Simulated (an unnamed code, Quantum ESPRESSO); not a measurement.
# Mode couplings of WC (P-6m2) in a second program, part 2 of 5

Each step names its level of theory.

So far. Step 2 (Relaxing tightly for phonons): The largest force is now zero by symmetry and the largest stress component 3.4e-4 GPa. Step 3 (Ground state with pw.x): With these potentials, mesh and smearing the cell is at 0.36 GPa. The relaxed cell has a = 2.922, c = 2.848 Å (conventional setting).

## 4. Phonons and couplings with ph.x: Methfessel–Paxton smearing of 0.2 eV

Level of this step: DFT PBE, scalar-relativistic, plane waves, GBRV ultrasoft pseudopotentials (Quantum ESPRESSO).

ph.x gives each mode's frequency and linewidth; λ of a mode follows from Gaussian double-delta sums over the k mesh, here at four widths.

ph.in

```
phonons and couplings
 &inputph
    prefix='x',
    outdir='./tmp',
    tr2_ph=1.0d-15,
    fildyn='x.dyn',
    fildvscf='dvscf',
    ldisp=.true.,
    nq1=2,
    nq2=2,
    nq3=2,
    electron_phonon='simple',
    el_ph_ngauss=0,
    el_ph_sigma=0.00734986,
    el_ph_nsigma=4,
    alpha_mix(1)=0.5,
    amass(1)=183.84,
    amass(2)=12.011,
 /
```

The run is started by

```sh
$ OMP_NUM_THREADS=1 mpirun -n 4 ph.x -nk 4 -in ph.in > ph.x.log
```

What it wrote:

```text
[banner, memory and clock lines left out]
Program PHONON v.7.5

     ./tmp/x.save/

     IMPORTANT: XC functional enforced from input :
     Exchange-correlation= PBE
                           (   1   4   3   4   0   0   0)
     Any further DFT definition will be discarded
     Please, verify this is what you really want

     G-vector sticks info

     negative rho (up, down):  6.933E-02 0.000E+00
     Reading collected, re-writing distributed wavefunctions in ./tmp/

     Dynamical matrices for ( 2, 2, 2)  uniform grid of q-points
     (   4 q-points):
       N         xq(1)         xq(2)         xq(3)
       1   0.000000000   0.000000000   0.000000000
       2   0.000000000   0.000000000  -0.513012832
       3   0.000000000  -0.577350269   0.000000000
       4   0.000000000  -0.577350269  -0.513012832

     Number and degeneracy of irreps per q-point
       N         xq(1)         xq(2)         xq(3)   N irreps
       1   0.000000000   0.000000000   0.000000000       4
        2   2   1   1
       2   0.000000000   0.000000000  -0.513012832       4
        1   2   1   2
       3   0.000000000  -0.577350269   0.000000000       6
     No degeneracy
       4   0.000000000  -0.577350269  -0.513012832       6
     No degeneracy

     Saving dvscf to file. Distribute only q points, not irreducible representations.

     Calculation of q =    0.0000000   0.0000000   0.0000000

     phonons and couplings

     bravais-lattice index     =            4
     lattice parameter (alat)  =       5.5214  a.u.
     unit-cell volume          =     142.0725 (a.u.)^3
     number of atoms/cell      =            2
     number of atomic types    =            2
     kinetic-energy cut-off    =      52.0000  Ry
     charge density cut-off    =     416.0000  Ry
     convergence threshold     =      1.0E-15
     beta                      =       0.5000
     number of iterations used =            4
     Exchange-correlation= PBE
                           (   1   4   3   4   0   0   0)

     celldm(1)=    5.52136  celldm(2)=    0.00000  celldm(3)=    0.97463
     celldm(4)=    0.00000  celldm(5)=    0.00000  celldm(6)=    0.00000

     crystal axes: (cart. coord. in units of alat)
               a(1) = (  1.0000  0.0000  0.0000 )
               a(2) = ( -0.5000  0.8660  0.0000 )
               a(3) = (  0.0000  0.0000  0.9746 )

     reciprocal axes: (cart. coord. in units 2 pi/alat)
               b(1) = (  1.0000  0.5774 -0.0000 )
               b(2) = (  0.0000  1.1547  0.0000 )
               b(3) = (  0.0000 -0.0000  1.0260 )

     Atoms inside the unit cell:

     Cartesian axes

     site n.  atom      mass           positions (alat units)
        1  W     183.8400   tau(    1) = (    0.00000    0.00000    0.00000  )
        2  C      12.0110   tau(    2) = (    0.50000    0.28868    0.48732  )

     Computing dynamical matrix for
                    q = (   0.0000000   0.0000000   0.0000000 )

     13 Sym.Ops. (with q -> -q+G )

     G cutoff =  321.2368  (  20309 G-vectors)     FFT grid: ( 36, 36, 36)
     G cutoff =  160.6184  (   7189 G-vectors)  smooth grid: ( 25, 25, 25)

     number of k points=    50  Methfessel-Paxton smearing, width (Ry)=  0.0147

     PseudoPot. # 1 for W  read from file:
     ./pseudo/W.upf
     Pseudo is Ultrasoft + core correction, Zval = 14.0
     Using radial grid of  923 points,  8 beta functions with:
                l(1) =   0
                l(2) =   0
                l(3) =   0
                l(4) =   1
                l(5) =   1
                l(6) =   2
                l(7) =   2
                l(8) =   3
     Q(r) pseudized with  6 coefficients,  rinner =    1.350   1.350   1.350
                                                       1.350   1.350   1.350
                                                       1.350

     PseudoPot. # 2 for C  read from file:
     ./pseudo/C.upf
     Pseudo is Ultrasoft + core correction, Zval =  4.0
     Using radial grid of  721 points,  4 beta functions with:
                l(1) =   0
                l(2) =   0
                l(3) =   1
                l(4) =   1
     Q(r) pseudized with  8 coefficients,  rinner =    1.100   1.100   1.100

     Mode symmetry, D_3h (-62m) point group:

     Atomic displacements:
     There are    4 irreducible representations

     Representation     1      2 modes -  To be done

     Representation     2      2 modes -  To be done

     Representation     3      1 modes -  To be done

     Representation     4      1 modes -  To be done

     Alpha used in Ewald sum =   2.8000

     negative rho (up, down):  6.933E-02 0.000E+00

     Representation #   1 modes #   1   2

     Self-consistent Calculation

     Pert. #  1: Fermi energy shift (Ry) =    -1.4928E-18     2.5077E-37
     Pert. #  2: Fermi energy shift (Ry) =    -2.3915E-18    -2.5077E-37

      thresh= 1.000E-02 alpha_mix =  0.500 |ddv_scf|^2 =  4.900E-07

     Pert. #  1: Fermi energy shift (Ry) =     2.3265E-19    -3.9183E-39
     Pert. #  2: Fermi energy shift (Ry) =    -6.9005E-19    -1.9592E-39

      thresh= 7.000E-05 alpha_mix =  0.500 |ddv_scf|^2 =  1.553E-08

     Pert. #  1: Fermi energy shift (Ry) =    -3.9302E-19    -6.1224E-41
     Pert. #  2: Fermi energy shift (Ry) =    -7.8831E-19    -2.4489E-40

      thresh= 1.246E-05 alpha_mix =  0.500 |ddv_scf|^2 =  1.656E-10

     Pert. #  1: Fermi energy shift (Ry) =    -1.8070E-20    -6.6963E-42
     Pert. #  2: Fermi energy shift (Ry) =    -9.4416E-19    -2.1046E-41

      thresh= 1.287E-06 alpha_mix =  0.500 |ddv_scf|^2 =  4.794E-12

     Pert. #  1: Fermi energy shift (Ry) =     1.7528E-18    -1.9132E-41
     Pert. #  2: Fermi energy shift (Ry) =    -1.1181E-19    -7.6530E-42

      thresh= 2.190E-07 alpha_mix =  0.500 |ddv_scf|^2 =  1.980E-13

     Pert. #  1: Fermi energy shift (Ry) =    -1.0413E-18    -1.9132E-41
     Pert. #  2: Fermi energy shift (Ry) =    -2.2475E-19    -7.6530E-42

      thresh= 4.450E-08 alpha_mix =  0.500 |ddv_scf|^2 =  6.438E-16

     End of self-consistent calculation

     Convergence has been achieved

     Representation #   2 modes #   3   4

     Self-consistent Calculation

     Pert. #  1: Fermi energy shift (Ry) =     1.3394E-18     1.1285E-36
     Pert. #  2: Fermi energy shift (Ry) =    -2.2588E-20    -2.5077E-37

      thresh= 1.000E-02 alpha_mix =  0.500 |ddv_scf|^2 =  5.010E-06

     Pert. #  1: Fermi energy shift (Ry) =    -1.5066E-18     0.0000E+00
     Pert. #  2: Fermi energy shift (Ry) =     2.6992E-19     0.0000E+00

      thresh= 2.238E-04 alpha_mix =  0.500 |ddv_scf|^2 =  1.707E-07

[...]
thresh= 4.131E-05 alpha_mix =  0.500 |ddv_scf|^2 =  6.176E-09

[...]
2        C      tau(   2) = (   0.5000000   0.2886751   0.4873172  )

     number of k points=   210  Methfessel-Paxton smearing, width (Ry)=  0.0147

     Number of k-points >= 100: set verbosity='high' to print them.

     Dense  grid:    20309 G-vectors     FFT dimensions: (  36,  36,  36)

     Smooth grid:     7189 G-vectors     FFT dimensions: (  25,  25,  25)

     The potential is recalculated from file :
     ./tmp/_ph0/x.q_4/x.save/charge-density

     negative rho (up, down):  6.933E-02 0.000E+00
     Starting wfcs are   17 atomic +    1 random wfcs

     Band Structure Calculation
     Davidson diagonalization with overlap

     ethr =  5.56E-11,  avg # of iterations = 12.3

     End of band structure calculation

     Number of k-points >= 100: set verbosity='high' to print the bands.

     the Fermi energy is    20.3349 ev

     Writing config to output data dir ./tmp/_ph0/x.q_4/x.save/ :
     XML data file

     phonons and couplings

     bravais-lattice index     =            4
     lattice parameter (alat)  =       5.5214  a.u.
     unit-cell volume          =     142.0725 (a.u.)^3
     number of atoms/cell      =            2
     number of atomic types    =            2
     kinetic-energy cut-off    =      52.0000  Ry
     charge density cut-off    =     416.0000  Ry
     convergence threshold     =      1.0E-15
     beta                      =       0.5000
     number of iterations used =            4
     Exchange-correlation= PBE
                           (   1   4   3   4   0   0   0)

     celldm(1)=    5.52136  celldm(2)=    0.00000  celldm(3)=    0.97463
     celldm(4)=    0.00000  celldm(5)=    0.00000  celldm(6)=    0.00000

     crystal axes: (cart. coord. in units of alat)
               a(1) = (  1.0000  0.0000  0.0000 )
               a(2) = ( -0.5000  0.8660  0.0000 )
               a(3) = (  0.0000  0.0000  0.9746 )

     reciprocal axes: (cart. coord. in units 2 pi/alat)
               b(1) = (  1.0000  0.5774 -0.0000 )
               b(2) = (  0.0000  1.1547  0.0000 )
               b(3) = (  0.0000 -0.0000  1.0260 )

     Atoms inside the unit cell:

     Cartesian axes

     site n.  atom      mass           positions (alat units)
        1  W     183.8400   tau(    1) = (    0.00000    0.00000    0.00000  )
        2  C      12.0110   tau(    2) = (    0.50000    0.28868    0.48732  )

     Computing dynamical matrix for
                    q = (   0.0000000  -0.5773503  -0.5130128 )

      5 Sym.Ops. (with q -> -q+G )

     G cutoff =  321.2368  (  20309 G-vectors)     FFT grid: ( 36, 36, 36)
     G cutoff =  160.6184  (   7189 G-vectors)  smooth grid: ( 25, 25, 25)

     number of k points=   210  Methfessel-Paxton smearing, width (Ry)=  0.0147

     PseudoPot. # 1 for W  read from file:
     ./pseudo/W.upf
     Pseudo is Ultrasoft + core correction, Zval = 14.0
     Using radial grid of  923 points,  8 beta functions with:
[...]
l(5) =   1
                l(6) =   2
                l(7) =   2
                l(8) =   3
     Q(r) pseudized with  6 coefficients,  rinner =    1.350   1.350   1.350
                                                       1.350   1.350   1.350
                                                       1.350

     PseudoPot. # 2 for C  read from file:
     ./pseudo/C.upf
     Pseudo is Ultrasoft + core correction, Zval =  4.0
     Using radial grid of  721 points,  4 beta functions with:
                l(1) =   0
                l(2) =   0
                l(3) =   1
                l(4) =   1
     Q(r) pseudized with  8 coefficients,  rinner =    1.100   1.100   1.100

     Mode symmetry, C_2v (mm2)  point group:

     Atomic displacements:
     There are    6 irreducible representations

     Representation     1      1 modes -  To be done

     Representation     2      1 modes -  To be done

     Representation     3      1 modes -  To be done

     Representation     4      1 modes -  To be done

     Representation     5      1 modes -  To be done

     Representation     6      1 modes -  To be done

     Alpha used in Ewald sum =   2.8000

     negative rho (up, down):  6.933E-02 0.000E+00

     Representation #   1 mode #   1

     Self-consistent Calculation

[...]
End of self-consistent calculation

     Convergence has been achieved

     Representation #   2 mode #   2

     Self-consistent Calculation

[...]
End of self-consistent calculation

     Convergence has been achieved

     Representation #   3 mode #   3

     Self-consistent Calculation

[...]
End of self-consistent calculation

     Convergence has been achieved

     Representation #   4 mode #   4

     Self-consistent Calculation

[...]
End of self-consistent calculation

     Convergence has been achieved

     Representation #   5 mode #   5

     Self-consistent Calculation

[...]
End of self-consistent calculation

     Convergence has been achieved

     Representation #   6 mode #   6

     Self-consistent Calculation

[...]
thresh= 4.244E-04 alpha_mix =  0.500 |ddv_scf|^2 =  7.625E-07

      thresh= 8.732E-05 alpha_mix =  0.500 |ddv_scf|^2 =  1.357E-08

      thresh= 1.165E-05 alpha_mix =  0.500 |ddv_scf|^2 =  3.269E-09

      thresh= 5.718E-06 alpha_mix =  0.500 |ddv_scf|^2 =  7.963E-11

      thresh= 8.924E-07 alpha_mix =  0.500 |ddv_scf|^2 =  1.382E-12

      thresh= 1.176E-07 alpha_mix =  0.500 |ddv_scf|^2 =  2.354E-13

      thresh= 4.852E-08 alpha_mix =  0.500 |ddv_scf|^2 =  1.469E-15

      thresh= 3.833E-09 alpha_mix =  0.500 |ddv_scf|^2 =  9.258E-17

     End of self-consistent calculation

     Convergence has been achieved

     Number of q in the star =    3
     List of q in the star:
          1   0.000000000  -0.577350269  -0.513012832
          2   0.500000000   0.288675135   0.513012832
          3  -0.500000000   0.288675135   0.513012832

     Diagonalizing the dynamical matrix

     q = (    0.000000000  -0.577350269  -0.513012832 )

 **************************************************************************
     freq (    1) =       6.285429 [THz] =     209.659351 [cm-1]
     freq (    2) =       6.841473 [THz] =     228.206973 [cm-1]
     freq (    3) =       7.332003 [THz] =     244.569304 [cm-1]
     freq (    4) =      18.794800 [THz] =     626.927060 [cm-1]
     freq (    5) =      19.520312 [THz] =     651.127532 [cm-1]
     freq (    6) =      20.338932 [THz] =     678.433747 [cm-1]
 **************************************************************************

     Mode symmetry, C_2v (mm2)  point group:

     freq (   1-   1) =        209.7  [cm-1]   --> B_1  D_3  S_3
     freq (   2-   2) =        228.2  [cm-1]   --> A_1  D_1  S_1
     freq (   3-   3) =        244.6  [cm-1]   --> B_2  D_4  S_4
     freq (   4-   4) =        626.9  [cm-1]   --> A_2  D_2  S_2
     freq (   5-   5) =        651.1  [cm-1]   --> B_2  D_4  S_4
     freq (   6-   6) =        678.4  [cm-1]   --> A_1  D_1  S_1

     Gaussian Broadening:   0.007 Ry, ngauss=   0
     DOS =  3.310724 states/spin/Ry/Unit Cell at Ef= 20.326920 eV
     double delta at Ef = 41.356176
[...]
Gaussian Broadening:   0.015 Ry, ngauss=   0
     DOS =  1.941797 states/spin/Ry/Unit Cell at Ef= 20.348040 eV
     double delta at Ef = 22.738525
[...]
Gaussian Broadening:   0.022 Ry, ngauss=   0
     DOS =  1.578832 states/spin/Ry/Unit Cell at Ef= 20.364677 eV
     double delta at Ef = 13.523412
[...]
lambda(    5)=  0.1902   gamma=  109.29 GHz
     lambda(    6)=  0.0352   gamma=   21.98 GHz

     Gaussian Broadening:   0.029 Ry, ngauss=   0
     DOS =  1.626595 states/spin/Ry/Unit Cell at Ef= 20.383737 eV
     double delta at Ef = 10.027043
     lambda(    1)=  0.0432   gamma=    2.65 GHz
     lambda(    2)=  0.0190   gamma=    1.38 GHz
     lambda(    3)=  0.0075   gamma=    0.62 GHz
     lambda(    4)=  0.0000   gamma=    0.02 GHz
     lambda(    5)=  0.1150   gamma=   68.07 GHz
     lambda(    6)=  0.0344   gamma=   22.13 GHz
```

This step gave:

```
highest frequency, solved or plainly interpolated : 741.8 cm⁻¹
omega log against width                           : 71.91, 69.97, 63.81, 56.35 meV, at widths 0.1 to 0.4 eV
```

As ph.x prints them, no sum rule imposed; at the zone centre the sum is no linewidth. Double-delta sums:

| q1 | q2 | q3 | star | mode | omega (meV) | lambda_q, sigma 0.1 eV | lambda_q, sigma 0.2 eV | lambda_q, sigma 0.3 eV | lambda_q, sigma 0.4 eV | half width at sigma 0.2 (meV) |
| --- | --- | --- | --- | --- | --- | --- | --- | --- | --- | --- |
| 0 | 0 | 0 | 1 | 1 | 0.2432 | 0 | 0 | 0 | 0 | 0 |
| 0 | 0 | 0 | 1 | 2 | 0.2868 | 0 | 0 | 0 | 0 | 0 |
| 0 | 0 | 0 | 1 | 3 | 0.2868 | 0 | 0 | 0 | 0 | 0 |
| 0 | 0 | 0 | 1 | 4 | 70.77 | 0.0478 | 0.0203 | 0.0116 | 0.0158 | 0.04553 |
| 0 | 0 | 0 | 1 | 5 | 75.87 | 0.4234 | 0.2114 | 0.146 | 0.0997 | 0.5457 |
| 0 | 0 | 0 | 1 | 6 | 75.87 | 0.4234 | 0.2114 | 0.146 | 0.0997 | 0.5457 |
| 0 | 0 | -0.5 | 1 | 1 | 21.5 | 0 | 0.0018 | 0.0123 | 0.0275 | 3.72e-4 |
| 0 | 0 | -0.5 | 1 | 2 | 21.5 | 0 | 0.0018 | 0.0123 | 0.0275 | 3.72e-4 |
| 0 | 0 | -0.5 | 1 | 3 | 35.27 | 0 | 0 | 2.00e-4 | 0.0031 | 0 |
| 0 | 0 | -0.5 | 1 | 4 | 64.48 | 0 | 0.0409 | 0.1299 | 0.1472 | 0.0763 |
| 0 | 0 | -0.5 | 1 | 5 | 64.48 | 0 | 0.0409 | 0.1299 | 0.1472 | 0.0763 |
| 0 | 0 | -0.5 | 1 | 6 | 91.97 | 0 | 0 | 2.00e-4 | 0.0035 | 0 |
| 0 | -0.5 | 0 | 3 | 1 | 20.85 | 0 | 1.00e-4 | 0.0025 | 0.0098 | 4.14e-5 |
| 0 | -0.5 | 0 | 3 | 2 | 23.04 | 0 | 0.007 | 0.0216 | 0.0249 | 0.001696 |
| 0 | -0.5 | 0 | 3 | 3 | 32.53 | 0.0118 | 0.0076 | 0.0099 | 0.0123 | 0.003598 |
| 0 | -0.5 | 0 | 3 | 4 | 74.12 | 0 | 0.0075 | 0.025 | 0.0338 | 0.01845 |
| 0 | -0.5 | 0 | 3 | 5 | 77.71 | 0 | 2.00e-4 | 8.00e-4 | 0.001 | 6.62e-4 |
| 0 | -0.5 | 0 | 3 | 6 | 85.39 | 0.1968 | 0.106 | 0.0909 | 0.0712 | 0.3467 |
| 0 | -0.5 | -0.5 | 3 | 1 | 25.99 | 0 | 6.00e-4 | 0.0184 | 0.0432 | 2.07e-4 |
| 0 | -0.5 | -0.5 | 3 | 2 | 28.29 | 0.0442 | 0.0354 | 0.0233 | 0.019 | 0.0127 |
| 0 | -0.5 | -0.5 | 3 | 3 | 30.32 | 0.0276 | 0.0221 | 0.0133 | 0.0075 | 0.009098 |
| 0 | -0.5 | -0.5 | 3 | 4 | 77.73 | 0 | 0 | 0 | 0 | 0 |
| 0 | -0.5 | -0.5 | 3 | 5 | 80.73 | 0.2718 | 0.2676 | 0.1902 | 0.115 | 0.782 |
| 0 | -0.5 | -0.5 | 3 | 6 | 84.12 | 0.0587 | 0.0471 | 0.0352 | 0.0344 | 0.1495 |

Mean over the q mesh without its centre; few wavevectors enter, so none of the widths can be taken as converged. Table of coupling constant λ, lambda by Gaussian width:

| Gaussian width (eV) | coupling constant λ, lambda |
| --- | --- |
| 0.100 | 0.262 |
| 0.200 | 0.227 |
| 0.300 | 0.225 |
| 0.400 | 0.210 |

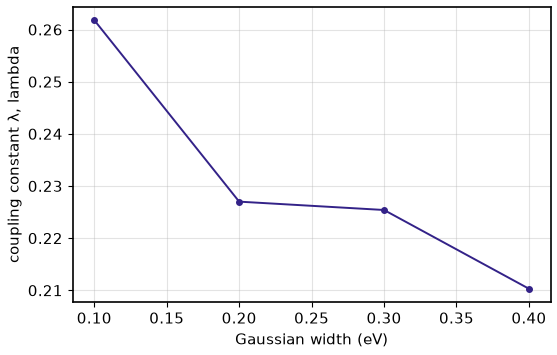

Coupling constant λ, lambda against Gaussian width.

λ runs from 0.262 at 0.1 eV to 0.210 at 0.4 eV.

(Continued in part 3 of 5.)

[Logs are printed without paths, hosts, clocks, repeated set-up lines and the standing remarks that a program may print on its own settings, such as how far it seeks lower states.]

[Hosts, paths, dates, database ids (printed as entryN), source tags and the programs' standing remarks are cut or masked in the printed files.]
